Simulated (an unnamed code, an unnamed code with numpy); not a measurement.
# Electron–phonon renormalisation of the gap of BN, part 2 of 2

Wanted: the zero-point renormalisation and temperature dependence of the gap of BN.

unnamed code; DFT LDA, scalar-relativistic, plane waves, PAW.

So far, gap on the ground-state mesh (eV): step 2 (run at the given cell) 4.35; step 3 (effective masses) 4.35; step 6 (frozen phonon, amplitude 0.12864 amu½ Å) 3.88; step 9 (phonons) 4.35. Also highest frequency (cm⁻¹): step 9 1251.

### 11. Thermal line, sign 1

All modes are displaced at once by their r.m.s. amplitudes at 0 K with random signs.

Contents of input.yaml:

```yaml
crystal:
  lattice:
    - [0.0, 5.439003, 5.439003]
    - [5.439003, 0.0, 5.439003]
    - [5.439003, 5.439003, 0.0]
  atoms:
    - { symbol: B, position: [0.0036685289, -0.0022493381, 0.0003325906] }
    - { symbol: B, position: [0.3231645617, 0.0030337812, -0.0075149663] }
    - { symbol: B, position: [0.6629804897, 0.0049787065, 0.004680869] }
    - { symbol: B, position: [0.0054181173, 0.3381292579, -0.0052959086] }
    - { symbol: B, position: [0.3342742508, 0.3277445816, 0.0090982801] }
    - { symbol: B, position: [0.6611915719, 0.3304785153, 0.0029070855] }
    - { symbol: B, position: [0.0104709536, 0.666576947, -0.0004590756] }
    - { symbol: B, position: [0.3411101467, 0.6503579113, -0.0008802946] }
[... 15 atom lines left out ...]
    - { symbol: B, position: [0.6721673329, 0.3403711927, 0.6508528492] }
    - { symbol: B, position: [-0.0020809691, 0.6673990656, 0.6617582347] }
    - { symbol: B, position: [0.3225001899, 0.6714602527, 0.6613018945] }
    - { symbol: B, position: [0.6691172726, 0.6592461297, 0.6743737103] }
    - { symbol: "N", position: [0.0713007197, 0.0842131033, 0.0950420377] }
    - { symbol: "N", position: [0.4076629454, 0.0796386559, 0.0863250701] }
    - { symbol: "N", position: [0.7493802621, 0.0801427571, 0.0821082095] }
    - { symbol: "N", position: [0.0779993579, 0.4208876617, 0.0850785143] }
    - { symbol: "N", position: [0.4170502454, 0.4122370787, 0.0889953915] }
    - { symbol: "N", position: [0.7494560097, 0.4202363656, 0.0841217929] }
    - { symbol: "N", position: [0.0857476794, 0.7405638772, 0.0845114106] }
    - { symbol: "N", position: [0.4121542122, 0.7564784814, 0.0864377699] }
    - { symbol: "N", position: [0.7530319132, 0.7471456386, 0.0820543604] }
    - { symbol: "N", position: [0.091632246, 0.0938304178, 0.4138145408] }
    - { symbol: "N", position: [0.4179356879, 0.0834690798, 0.4262949043] }
    - { symbol: "N", position: [0.7523135314, 0.0939291083, 0.4149281529] }
    - { symbol: "N", position: [0.0766815767, 0.4094127454, 0.4233678879] }
    - { symbol: "N", position: [0.4168253209, 0.4149264093, 0.4071516783] }
    - { symbol: "N", position: [0.7551827055, 0.4231602761, 0.405114876] }
    - { symbol: "N", position: [0.0851676635, 0.7493869309, 0.404204411] }
    - { symbol: "N", position: [0.4115232641, 0.7514579178, 0.4121417519] }
    - { symbol: "N", position: [0.7348863749, 0.7523446173, 0.4216731083] }
    - { symbol: "N", position: [0.0847034354, 0.078565901, 0.7581918425] }
    - { symbol: "N", position: [0.4162764555, 0.0856960666, 0.7498028649] }
    - { symbol: "N", position: [0.7478947578, 0.0861151096, 0.7539663764] }
    - { symbol: "N", position: [0.083424487, 0.418760399, 0.7458862717] }
    - { symbol: "N", position: [0.4201921774, 0.4185723936, 0.7482000365] }
    - { symbol: "N", position: [0.744840094, 0.4163936595, 0.7602286075] }
    - { symbol: "N", position: [0.0813575063, 0.7476289127, 0.7447515576] }
    - { symbol: "N", position: [0.4184657881, 0.7460612174, 0.7498703383] }
    - { symbol: "N", position: [0.7562090178, 0.7405803566, 0.7453594094] }
kpoints:
  mp_grid: { grid: [2, 2, 2] }
hamiltonian:
  xc: lda
scf:
  occupations: { method: gaussian, width: 0.01 }
  n_extra_bands: 13
output:
  stress: true
  eigenvalues: true
  eigenstates:
    kpoints: [[0.0, 0.0, 0.0], [0.0, 0.5, 0.5], [0.5, 0.0, 0.5], [0.5, 0.5, 0.0]]
```

Run with:

```
> dft run input.yaml --threads 8 --pin off --max-ram 16384MiB --backend cpu --events-out ev --progress --plain --runs-dir out
```

The job ended after 10 s (8 threads of Intel Xeon at 2.70GHz, shared host; peak memory 1.9 GiB).

This step gave:

| Quantity | Value |
| --- | --- |
| free energy | -14209.8665 eV |
| pressure | -11.22 GPa |
| energy per atom | -263.1457 eV |

From the run's Fermi level; bands 1 to 108 are filled. Levels at the listed points:

```tsv
k1	k2	k3	band 106 (eV)	band 107 (eV)	band 108 (eV)	band 109 (eV)	band 110 (eV)	band 111 (eV)
0	0	0	-2.219	-2.156	-1.956	2.82	2.976	3.133
0	0.5	0.5	-2.982	-2.916	-2.822	2.016	4.67	4.92
0.5	0	0.5	-3	-2.949	-2.698	1.956	4.782	4.91
0.5	0.5	0	-3.074	-2.937	-2.682	1.977	4.857	4.96
```

The run ends at a pressure of -11.22 GPa.

### 12. Thermal line, sign -1

The mirror configuration, which cancels the odd orders.

Contents of input.yaml:

```yaml
crystal:
  lattice:
    - [0.0, 5.439003, 5.439003]
    - [5.439003, 0.0, 5.439003]
    - [5.439003, 5.439003, 0.0]
  atoms:
    - { symbol: B, position: [-0.0036685289, 0.0022493381, -0.0003325906] }
    - { symbol: B, position: [0.343502105, -0.0030337812, 0.0075149663] }
    - { symbol: B, position: [0.6703528436, -0.0049787065, -0.004680869] }
    - { symbol: B, position: [-0.0054181173, 0.3285374088, 0.0052959086] }
    - { symbol: B, position: [0.3323924158, 0.3389220851, -0.0090982801] }
    - { symbol: B, position: [0.6721417614, 0.3361881514, -0.0029070855] }
    - { symbol: B, position: [-0.0104709536, 0.6667563864, 0.0004590756] }
    - { symbol: B, position: [0.3255565199, 0.6829754221, 0.0008802946] }
[... 15 atom lines left out ...]
    - { symbol: B, position: [0.6611660005, 0.326295474, 0.6824804841] }
    - { symbol: B, position: [0.0020809691, 0.6659342677, 0.6715750986] }
    - { symbol: B, position: [0.3441664768, 0.6618730806, 0.6720314388] }
    - { symbol: B, position: [0.6642160607, 0.6740872036, 0.6589596231] }
    - { symbol: "N", position: [0.095365947, 0.0824535633, 0.071624629] }
    - { symbol: "N", position: [0.4256703879, 0.0870280108, 0.0803415966] }
    - { symbol: "N", position: [0.7506197379, 0.0865239096, 0.0845584572] }
    - { symbol: "N", position: [0.0886673088, 0.4124456716, 0.0815881524] }
    - { symbol: "N", position: [0.4162830879, 0.4210962547, 0.0776712751] }
    - { symbol: "N", position: [0.7505439903, 0.4130969678, 0.0825448738] }
    - { symbol: "N", position: [0.0809189873, 0.7594361228, 0.0821552561] }
    - { symbol: "N", position: [0.4211791212, 0.7435215186, 0.0802288968] }
    - { symbol: "N", position: [0.7469680868, 0.7528543614, 0.0846123063] }
    - { symbol: "N", position: [0.0750344207, 0.0728362488, 0.4195187925] }
    - { symbol: "N", position: [0.4153976454, 0.0831975869, 0.4070384291] }
    - { symbol: "N", position: [0.7476864686, 0.0727375584, 0.4184051804] }
    - { symbol: "N", position: [0.08998509, 0.423920588, 0.4099654454] }
    - { symbol: "N", position: [0.4165080124, 0.418406924, 0.426181655] }
    - { symbol: "N", position: [0.7448172945, 0.4101730572, 0.4282184573] }
    - { symbol: "N", position: [0.0814990032, 0.7506130691, 0.4291289223] }
    - { symbol: "N", position: [0.4218100692, 0.7485420822, 0.4211915814] }
    - { symbol: "N", position: [0.7651136251, 0.7476553827, 0.4116602251] }
    - { symbol: "N", position: [0.0819632313, 0.0881007656, 0.7418081575] }
    - { symbol: "N", position: [0.4170568779, 0.0809706001, 0.7501971351] }
    - { symbol: "N", position: [0.7521052422, 0.0805515571, 0.7460336236] }
    - { symbol: "N", position: [0.0832421796, 0.4145729343, 0.7541137283] }
    - { symbol: "N", position: [0.4131411559, 0.4147609397, 0.7517999635] }
    - { symbol: "N", position: [0.755159906, 0.4169396738, 0.7397713925] }
    - { symbol: "N", position: [0.0853091604, 0.7523710873, 0.7552484424] }
    - { symbol: "N", position: [0.4148675452, 0.7539387826, 0.7501296617] }
    - { symbol: "N", position: [0.7437909822, 0.7594196434, 0.7546405906] }
kpoints:
  mp_grid: { grid: [2, 2, 2] }
hamiltonian:
  xc: lda
scf:
  occupations: { method: gaussian, width: 0.01 }
  n_extra_bands: 13
output:
  stress: true
  eigenvalues: true
  eigenstates:
    kpoints: [[0.0, 0.0, 0.0], [0.0, 0.5, 0.5], [0.5, 0.0, 0.5], [0.5, 0.5, 0.0]]
```

Run time: 10 s. Hardware: 8 threads; peak memory 1.9 GiB.

Numbers from this step:

| Property | Result |
| --- | --- |
| free energy | -14209.8310 eV |
| pressure | -11.20 GPa |
| energy per atom | -263.1450 eV |

From the run's Fermi level; bands 1 to 108 are filled. Levels at the listed points:

```tsv
k1	k2	k3	band 106 (eV)	band 107 (eV)	band 108 (eV)	band 109 (eV)	band 110 (eV)	band 111 (eV)
0	0	0	-2.268	-2.079	-1.966	2.785	3.055	3.079
0	0.5	0.5	-2.931	-2.891	-2.832	2.009	4.8	4.954
0.5	0	0.5	-2.957	-2.788	-2.755	1.966	4.681	4.91
0.5	0.5	0	-3	-2.876	-2.709	1.981	4.81	4.957
```

The run ends at a pressure of -11.20 GPa.

### 13. The gap's renormalisation

Each thermal configuration displaces all atoms of the supercell along all modes at once, with r.m.s. amplitudes and random signs, and is paired with its mirror image. A pair's edges are averaged and taken against the cell at rest. The pairs give the spread. Only the first pair of displaced runs is shown.

This step: DFT LDA, scalar-relativistic, plane waves, PAW (unnamed code with numpy post-processing).

Numbers from this step:

```
gap at rest                : 4.347 eV
modes left out             : 0
atoms                      : 54
zero point renormalisation : -237.2 meV
Fröhlich term left out     : -140.5 meV at 0 K: isotropic Froehlich term of the waves longer than the supercell, not in the shifts above
```

Fixed cell; edges from the mean electrostatic potential; means over the degenerate sets; no Froehlich term for waves longer than the supercell. Renormalisation, by row:

```tsv
T (K)	pairs of lines	gap shift (meV)	standard error (meV)	valence edge (meV)	conduction edge (meV)	potential energy (meV/atom)	harmonic value (meV/atom)	pressure change (GPa)
0	4	-237.2	7.1	114.3	-123	76.96	76.69	3.03
300	4	-242.6	7.4	116.3	-126.3	80.64	80.38	3.11
600	4	-288.4	9.2	136.1	-152.3	101.7	101.4	3.8
```

Electron-phonon part at fixed cell. The gap by temperature:

```tsv
temperature (K)	gap (eV)
0	4.11
300	4.10
600	4.06
```

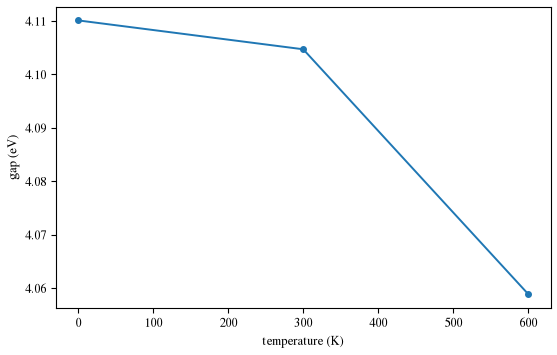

Gap against temperature.

### 14. Another volume, V/V0 0.985

A slightly different volume, for the modes' and the gap's change with it.

This step: DFT LDA, scalar-relativistic, plane waves, PAW (unnamed code).

System of this step: BN. The structure is cubic, space group F-43m (No. 216). Conventional cell: a = 3.608 Å, b = 3.608 Å, c = 3.608 Å, α = 90.00°, β = 90.00°, γ = 90.00°. B has 4 N at 1.56 Å nearest. N has 4 B at 1.56 Å nearest. Farther neighbours and most contacts between anions are not listed.

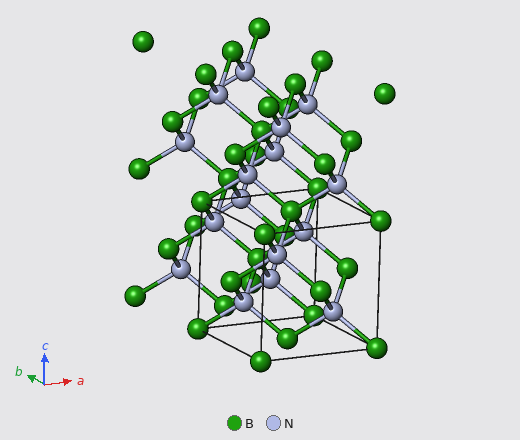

The cell of this step (boron green, nitrogen light blue). Bonds to atoms that aren't drawn are left out. 1×2×2 conventional cells are drawn. Some periodic images of atoms are drawn too.

Contents of input.yaml:

```yaml
crystal:
  lattice:
    - [0.0, 1.8038902884, 1.8038902884]
    - [1.8038902884, 0.0, 1.8038902884]
    - [1.8038902884, 1.8038902884, 0.0]
  atoms:
    - { symbol: B, position: [0.0, 0.0, 0.0] }
    - { symbol: "N", position: [0.25, 0.25, 0.25] }
kpoints:
  mp_grid: { grid: [12, 12, 12] }
hamiltonian:
  xc: lda
scf:
  occupations: { method: fixed }
output:
  forces: true
  stress: true
  eigenvalues: true
  write_density: true
  write_potential: true
  elf: true
  volumetric_format: npy
```

Wall time 0.59 s (8 threads); peak memory 0.3 GiB.

Numbers from this step:

| Quantity | Value |
| --- | --- |
| free energy | -526.4613 eV |
| pressure | -8.778 GPa |
| energy per atom | -263.2306 eV |
| volume per atom | 5.870 Å³/atom |
| gap on the ground-state mesh | 4.368 eV |
| direct gap on the ground-state mesh | 8.725 eV |

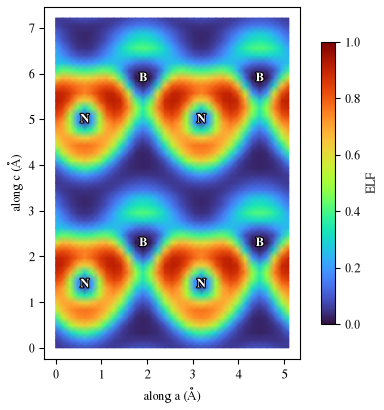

ELF in the ac plane of a cell with a along [110], b along [-110] and c along [001] of the cube at fractional y = 0.000, with atoms of B and N within 0.2 Å of it. It is the smooth field of the valence electrons, not physical close to the nuclei. The map starts off the cell's origin, so that atoms lie inside it.

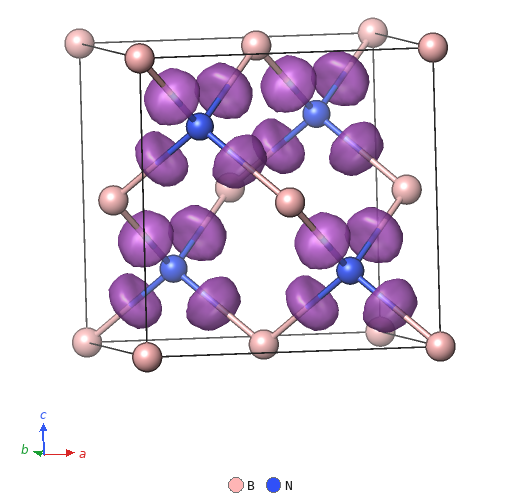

Surface of ELF = 0.83. Bonds to atoms that aren't drawn are left out.

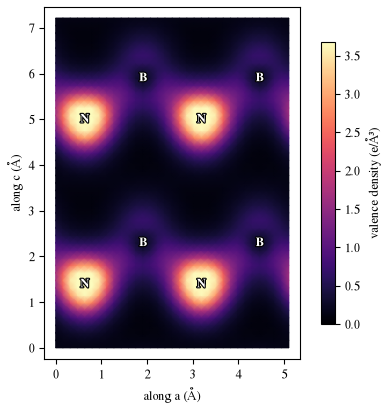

Valence density in the ac plane of a cell with a along [110], b along [-110] and c along [001] of the cube at fractional y = 0.000, with atoms of B and N within 0.2 Å of it. It is the smooth field of the valence electrons, not physical close to the nuclei. The map starts off the cell's origin, so that atoms lie inside it.

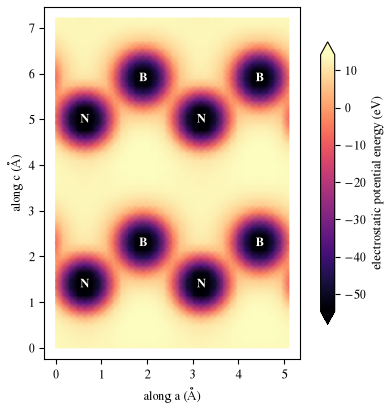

Electrostatic potential energy in the ac plane of a cell with a along [110], b along [-110] and c along [001] of the cube at fractional y = 0.000, with atoms of B and N within 0.2 Å of it. With pseudopotentials it is smooth inside the atoms' cores, unlike the true potential. The map starts off the cell's origin, so that atoms lie inside it.

### 15. Band edges at this volume, V/V0 0.985

input.yaml, the sections that differ from step 14:

```yaml
scf:
  occupations: { method: gaussian, width: 0.01 }
  n_extra_bands: 8
output:
  eigenvalues: true
  eigenstates: { kpoints: [[0.0, 0.0, 0.0], [0.0, 0.5, 0.5]] }
checkpoint:
  read: start.run
  write: ck
  compress: false
  write_wavefunctions: false
  write_every: 100000
# crystal, kpoints, hamiltonian: as in step 14
```

Elapsed: 0.6 s, on 8 threads; peak memory 0.3 GiB.

From the run's Fermi level; bands 1 to 4 are filled. Levels at the listed points:

```tsv
k1	k2	k3	band 2 (eV)	band 3 (eV)	band 4 (eV)	band 5 (eV)	band 6 (eV)	band 7 (eV)
0	0	0	-2.184	-2.184	-2.184	6.541	6.541	6.541
0	0.5	0.5	-11.1	-7.138	-7.138	2.184	7.02	15.6
```

### 16. Phonons, V/V0 0.985

input.yaml, the sections that differ from step 15:

```yaml
scf:
  occupations: { method: fixed }
output:
  eigenvalues: true
phonons:
  method: dfpt
  qmesh: [3, 3, 3]
  temperatures: { t_max: 1000, t_step: 50 }
  qpath:
    path:
      - [[0.0, 0.0, 0.0], [-0.5, -0.5, 0.0], [-0.375, -0.375, 0.25]]
      - [[-0.375, 0.0, 0.375], [0.0, 0.0, 0.0], [0.0, 0.0, 0.5], [-0.5, -0.25, 0.25], [-0.5, -0.5, 0.0]]
    npoints: 10
# crystal, kpoints, hamiltonian: as in step 15
# checkpoint: removed
```

Elapsed: 16 s, on 8 threads; peak memory 0.59 GiB.

### 17. Another volume, V/V0 1.015

input.yaml, the sections that differ from step 16:

```yaml
crystal:
  lattice:
    - [0.0, 1.8220210539, 1.8220210539]
    - [1.8220210539, 0.0, 1.8220210539]
    - [1.8220210539, 1.8220210539, 0.0]
  atoms:
    - { symbol: B, position: [0.0, 0.0, 0.0] }
    - { symbol: "N", position: [0.25, 0.25, 0.25] }
output:
  forces: true
  stress: true
  eigenvalues: true
# kpoints, hamiltonian, scf: as in step 16
# phonons: removed
```

It took 0.57 s on 8 threads; peak memory 0.29 GiB; 1.6 s of CPU time.

This step gave:

```yaml
free_energy: -526.4299 eV
pressure: -19.25 GPa
energy_per_atom: -263.2150 eV
volume_per_atom: 6.049 Å³/atom
gap_on_the_ground_state_mesh: 4.331 eV
direct_gap_on_the_ground_state_mesh: 8.583 eV
```

For the gap on the ground-state mesh, step 14 gave 4.37 eV; this run, with V/V0 1.015, gives 4.33 eV.

### 18. Band edges at this volume, V/V0 1.015

input.yaml, the sections that differ from step 17:

```yaml
scf:
  occupations: { method: gaussian, width: 0.01 }
  n_extra_bands: 8
output:
  eigenvalues: true
  eigenstates: { kpoints: [[0.0, 0.0, 0.0], [0.0, 0.5, 0.5]] }
checkpoint:
  read: start.run
  write: ck
  compress: false
  write_wavefunctions: false
  write_every: 100000
# crystal, kpoints, hamiltonian: as in step 17
```

Run time: 0.71 s. Hardware: 8 threads; peak memory 0.3 GiB; 2 s of CPU time.

Numbers from this step:

* direct gap on the ground-state mesh: 8.584 eV

### 19. Phonons, V/V0 1.015

input.yaml, the sections that differ from step 18:

```yaml
scf:
  occupations: { method: fixed }
output:
  eigenvalues: true
phonons:
  method: dfpt
  qmesh: [3, 3, 3]
  temperatures: { t_max: 1000, t_step: 50 }
  qpath:
    path:
      - [[0.0, 0.0, 0.0], [-0.5, -0.5, 0.0], [-0.375, -0.375, 0.25]]
      - [[-0.375, 0.0, 0.375], [0.0, 0.0, 0.0], [0.0, 0.0, 0.5], [-0.5, -0.25, 0.25], [-0.5, -0.5, 0.0]]
    npoints: 10
# crystal, kpoints, hamiltonian: as in step 18
# checkpoint: removed
```

The job ended after 15 s (8 threads; peak memory 0.59 GiB).

### 20. Thermal expansion and the gap

Mode Grüneisen parameters and the bulk modulus give the expansion, and the volume potential turns it into a shift of the gap.

This step: DFT LDA, scalar-relativistic, plane waves, PAW (unnamed code with numpy post-processing).

This step gave:

| Item | Value |
| --- | --- |
| bulk modulus | 349.1 GPa |
| mean Grüneisen | 1.013 |
| volume deformation potential of the gap | -1.23 eV |

Modes matched by rank; isotropic. Lattice part, by row:

```tsv
T (K)	dV/V from the static cell (%)	volume expansion (1e-6/K)	gap shift (meV)
0	1.273	-	-15.7
100	1.273	0.214	-15.7
200	1.283	2.16	-15.8
300	1.323	5.91	-16.3
400	1.4	9.47	-17.2
600	1.641	14	-20.2
800	1.947	16.4	-23.9
```

### 21. Summary of results

- zero-point shift from zone-centre modes alone: -30 meV
- gap shift at 0 K, 3×3×3 cells (54 atoms): -237 meV ± 7
- gap shift at 300 K, 3×3×3 cells (54 atoms): -243 meV ± 7
- gap shift at 600 K, 3×3×3 cells (54 atoms): -288 meV ± 9
- shift by zero-point expansion: -16 meV
- further shift by expansion from 0 to 300 K: -1 meV

**Reading.** Zero-point motion shifts the gap of BN by about -237 meV in a supercell of 54 atoms. From 0 to 600 K the vibrations narrow the gap by 51 meV at fixed cell. The crystal is polar: long-wave LO modes that the supercell lacks would add about -140 meV at 0 K by a Fröhlich model. The method is adiabatic and samples the harmonic distribution with a few configurations. The expansion comes from force constants on a 3×3×3 mesh. Among zone-centre modes the one at 1019 cm⁻¹ moves the gap most. Zone-centre modes alone weigh one wavevector as if it stood for the whole zone. The cell is held at the given size, where this functional leaves a pressure of -14.2 GPa; gaps, masses and elastic constants belong to that cell. Without spin–orbit coupling the valence top is threefold; the coupling would split off one band and change the heavy-hole masses.

Calculation against experiment:

| quantity | measured | LDA, the unnamed code with numpy | LDA |
| --- | --- | --- | --- |
| bulk modulus (GPa) | 395 | 349 (-11.6 %) | - |
| Raman mode, TO mode at zone centre (cm⁻¹) | 1053.93 | - | 1019 (-3.4 %) |

Measured values from arxiv:cond-mat/0702656 (2007).

**Verdict.** The bulk modulus is off by -11.6 %: fair agreement. The Raman mode is off by -3.4 %: fair agreement. The grades are ours: good and fair within 5 and 12 % for the bulk modulus and 3 and 7 % for the Raman mode. For bulk modulus and Raman mode the calculation has a static lattice, without zero-point motion or thermal motion (measured at up to 300 K). No cell relaxation is part of this session.

[Launcher and loader lines and one remark on files are left out of these logs.]

[Logs are printed without paths, hosts, clocks, repeated set-up lines and the standing remarks that a program may print on its own settings, such as how far it seeks lower states.]

[Hosts, paths, dates, database ids (printed as entryN), source tags and the programs' standing remarks are cut or masked in the printed files.]
